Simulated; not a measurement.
**RuH2 (triplet): correlated methods under varied settings**

Aim: run RuH2 (triplet) at one geometry under a spread of methods and options, and see what each costs and gives.

Program: an electronic-structure code, Gaussian basis. Level of theory: the settings change from run to run. These are calculated values, not measurements.

22 further runs of the same task are left out: 8 that didn't finish, 14 set aside as unsound or not needed.

**1. The system**

The geometry is a PBE0/def2-TZVP stationary point (not a proven minimum). No spin-orbit coupling is included. Elements past krypton take def2 core potentials.

3 atoms, charge 0, spin multiplicity 3.

Atoms are counted from 1 here; the program's logs count them from 0.

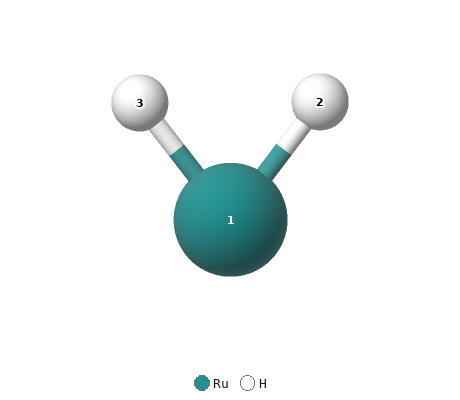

The structure; ruthenium teal, hydrogen white; atoms are numbered from 1 in the order of the file.

**2. MP2 on UHF/def2-TZVP**

Input file in.yaml:

```yaml
crystal:
  periodic: [false, false, false]
  atoms:
    - {symbol: Ru, position_ang: [0.000000, 0.000000, -0.024187]}
    - {symbol: H, position_ang: [0.000000, 0.949682, 1.212659]}
    - {symbol: H, position_ang: [0.000000, -0.949682, 1.212659]}
basis:
  gaussian: {orbitals: def2-TZVP}
magnetization: {spin_polarized: true, initial_magnetization: 2}
correlation: {method: mp2, electrons: outside_noble_gas}
accuracy: high
scf: {lower_state_search: off}
```

Run with:

```sh
$ dft run in.yaml --threads 1 --pin off --events-out ev --progress --plain --max-ram 2393MiB
```

The log of the run:

```text
Functional definition: HF
  name "HF"
  cite "Fock, Z. Phys. 61, 126 (1930) doi:10.1007/BF01340294"
  parent pbe
  exchange = exact_x
  correlation = 0
these checks for a lower state are left out or cut short: stability, starts, cluster_reference, orbital_swaps, neighbouring_geometries, increment
965 factors; integrals over basis functions are off by at most 2.8e-9 eV
mean field evaluation 1: about -2588.4161 eV, gradient 2.1e1 eV
mean field evaluation 2: about -2588.4200 eV, gradient 2.1e1 eV
mean field evaluation 4: about -2590.4404 eV, gradient 2.6e0 eV
mean field evaluation 8: about -2590.7153 eV, gradient 5.3e-1 eV
mean field evaluation 16: about -2590.7531 eV, gradient 3.8e-6 eV
mean field -2590.75306624 eV, -95.2084191090 hartree, gradient 5.4e-8 eV, S^2 2.118124; 0 other end points of the search recorded, 0 dependent functions left out
4 core orbitals not correlated: weight in the atoms' cores, before any rotation towards them, 0.999 or more for the frozen orbitals, at most 0.000 for the correlated occupied ones
reference -2590.75306624 eV, -95.2084191090 hartree; 6, 4 occupied and 42, 44 virtual orbitals, 965 factors
second order -6.06436165 eV of doubles, -0.00000000 eV of singles
Total energy: -2596.81742789 eV, -95.4312802889 hartree
Checks for a lower state left out: stability, starts, cluster_reference, orbital_swaps, neighbouring_geometries, increment
```

Wall time 2.4 s (1 thread of AMD EPYC, shared host).

From the report: ⟨S²⟩ of the determinant 2.118 (pure triplet: 2.00).

**3. CASSCF(14,8)/def2-SVP**

Input file in.yaml:

```yaml
crystal:
  periodic: [false, false, false]
  atoms:
    - {symbol: Ru, position_ang: [0.000000, 0.000000, -0.024187]}
    - {symbol: H, position_ang: [0.000000, 0.949682, 1.212659]}
    - {symbol: H, position_ang: [0.000000, -0.949682, 1.212659]}
basis:
  gaussian: {orbitals: def2-SVP}
magnetization: {spin_polarized: false, initial_magnetization: 2}
correlation: {active_space: {window: {electrons: 14, orbitals: 8}, states: [{multiplicity: 3, weights: [0.5, 1, 1]}], root: 2}}
accuracy: high
```

Same command.

The log of the run:

```text
Functional definition: HF
  name "HF"
  cite "Fock, Z. Phys. 61, 126 (1930) doi:10.1007/BF01340294"
  parent pbe
  exchange = exact_x
  correlation = 0
846 factors; integrals over basis functions are off by at most 2.4e-9 eV
mean field evaluation 1: about -2587.7414 eV, gradient 2.5e1 eV
mean field evaluation 2: about -2587.8089 eV, gradient 2.5e1 eV
mean field evaluation 4: about -2589.6505 eV, gradient 4.0e0 eV
mean field evaluation 8: about -2589.8113 eV, gradient 7.5e-1 eV
mean field evaluation 16: about -2589.8502 eV, gradient 5.9e-4 eV
mean field evaluation 32: about -2589.5989 eV, gradient 2.1e-8 eV
mean field evaluation 64: about -2589.7032 eV, gradient 6.0e-2 eV
mean field evaluation 96: about -2589.5077 eV, gradient 7.4e-1 eV
mean field evaluation 128: about -2589.8491 eV, gradient 6.1e-2 eV
mean field evaluation 160: about -2589.6985 eV, gradient 1.1e0 eV
mean field evaluation 192: about -2589.8310 eV, gradient 3.9e-1 eV
mean field evaluation 224: about -2589.7033 eV, gradient 2.6e-8 eV
mean field -2589.85022696 eV, -95.1752403771 hartree, gradient 5.9e-8 eV, S^2 2.000000; 20 other end points of the search recorded, 0 dependent functions left out
reference -2589.85022696 eV, -95.1752403771 hartree; 10, 8 occupied and 31, 33 virtual orbitals, 846 factors
state -2589.81096946 eV, -95.1737976906 hartree
state -2589.70770384 eV, -95.1700027492 hartree
state -2589.61354855 eV, -95.1665426061 hartree
Total energy: -2589.61354855 eV, -95.1665426061 hartree
```

It took 17 s on 1 thread of AMD EPYC, shared host.

From the report: 64 determinants; active occupations (of the averaged states) 2.00, 2.00, 2.00, 2.00, 1.93, 1.47, 1.40, 1.20.

**4. CCSD(T) on ROHF/def2-SVP**

Edit in.yaml of step 3 so:

```diff
@@ -9,3 +9,3 @@
 magnetization: {spin_polarized: false, initial_magnetization: 2}
-correlation: {active_space: {window: {electrons: 14, orbitals: 8}, states: [{multiplicity: 3, weights: [0.5, 1, 1]}], root: 2}}
-accuracy: high
+correlation: {method: ccsd_t, electrons: outside_noble_gas}
+scf: {omitted_lower_state_checks: [cluster_reference]}
```

The command is unchanged.

The log of the run:

```text
Functional definition: HF
  name "HF"
  cite "Fock, Z. Phys. 61, 126 (1930) doi:10.1007/BF01340294"
  parent pbe
  exchange = exact_x
  correlation = 0
these checks for a lower state are left out or cut short: cluster_reference
434 factors; integrals over basis functions are off by at most 1.2e-3 eV
mean field evaluation 1: about -2587.7429 eV, gradient 2.5e1 eV
mean field evaluation 2: about -2587.8089 eV, gradient 2.5e1 eV
mean field evaluation 4: about -2589.6507 eV, gradient 3.9e0 eV
mean field evaluation 8: about -2589.8112 eV, gradient 7.5e-1 eV
mean field evaluation 16: about -2589.8502 eV, gradient 5.7e-4 eV
mean field evaluation 32: about -2589.4868 eV, gradient 2.0e-1 eV
mean field evaluation 64: about -2589.6175 eV, gradient 7.2e-1 eV
mean field evaluation 96: about -2589.5978 eV, gradient 1.9e0 eV
mean field evaluation 128: about -2589.8389 eV, gradient 2.0e0 eV
mean field evaluation 160: about -2587.4355 eV, gradient 2.6e1 eV
mean field evaluation 192: about -2589.8496 eV, gradient 8.7e-2 eV
mean field -2589.85019034 eV, -95.1752390315 hartree, gradient 5.6e-6 eV, S^2 2.000000; 20 other end points of the search recorded, 0 dependent functions left out
4 core orbitals not correlated: weight in the atoms' cores, before any rotation towards them, 0.999 or more for the frozen orbitals, at most 0.000 for the correlated occupied ones
reference -2589.85019034 eV, -95.1752390315 hartree; 6, 4 occupied and 31, 33 virtual orbitals, 434 factors
second order -5.64548805 eV of doubles, -0.03170023 eV of singles
cycle   1  -5.74663000 eV  change   -6.8e-2 eV  update   9.3e-2
cycle   2  -6.00192425 eV  change   -2.6e-1 eV  update   3.8e-2
cycle   3  -6.08316702 eV  change   -8.1e-2 eV  update   2.4e-2
cycle   4  -6.08530665 eV  change   -2.1e-3 eV  update   9.3e-3
cycle   5  -6.08897281 eV  change   -3.7e-3 eV  update   5.2e-3
cycle   6  -6.09157607 eV  change   -2.6e-3 eV  update   3.3e-3
cycle   7  -6.09237793 eV  change   -8.0e-4 eV  update   2.2e-3
cycle   8  -6.09327525 eV  change   -9.0e-4 eV  update   1.7e-3
cycle   9  -6.09305037 eV  change    2.2e-4 eV  update   1.2e-3
cycle  10  -6.09339831 eV  change   -3.5e-4 eV  update   6.8e-4
cycle  11  -6.09361444 eV  change   -2.2e-4 eV  update   3.3e-4
cycle  12  -6.09365273 eV  change   -3.8e-5 eV  update   1.3e-4
cycle  13  -6.09355441 eV  change    9.8e-5 eV  update   5.3e-5
cycle  14  -6.09352715 eV  change    2.7e-5 eV  update   2.5e-5
cycle  15  -6.09353809 eV  change   -1.1e-5 eV  update   1.4e-5
cycle  16  -6.09354330 eV  change   -5.2e-6 eV  update   6.4e-6
perturbative correction -0.20599784 eV, -0.0075702809 hartree
Total energy: -2596.14973148 eV, -95.4067428984 hartree
Checks for a lower state left out: cluster_reference
```

It took 10 s on 1 thread of AMD EPYC, shared host.

From the report: correlation -6.2995 eV; T1 0.043; largest double amplitude 0.06.

**5. The runs in one table**

```csv
level,correlated,functions,energy (eV),time
MP2 on UHF/def2-TZVP,outside noble gas,52,-2596.8174,2.4 s
"CASSCF(14,8)/def2-SVP (excited root 2 of an average)",,41,-2589.6135,17 s
CCSD(T) on ROHF/def2-SVP,outside noble gas,41,-2596.1497,10 s
```

**6. Summary of results**

```
quantity                                                       value
    runs                                                           3
quickest                                 MP2 on UHF/def2-TZVP, 2.4 s
 slowest  CASSCF(14,8)/def2-SVP (excited root 2 of an average), 17 s
```

Total energies in different bases, with other cores or another treatment of relativity can't be set against each other. CASSCF(14,8)/def2-SVP (excited root 2 of an average) took 7 times as long as MP2 on UHF/def2-TZVP; the jobs differ in more than the method.
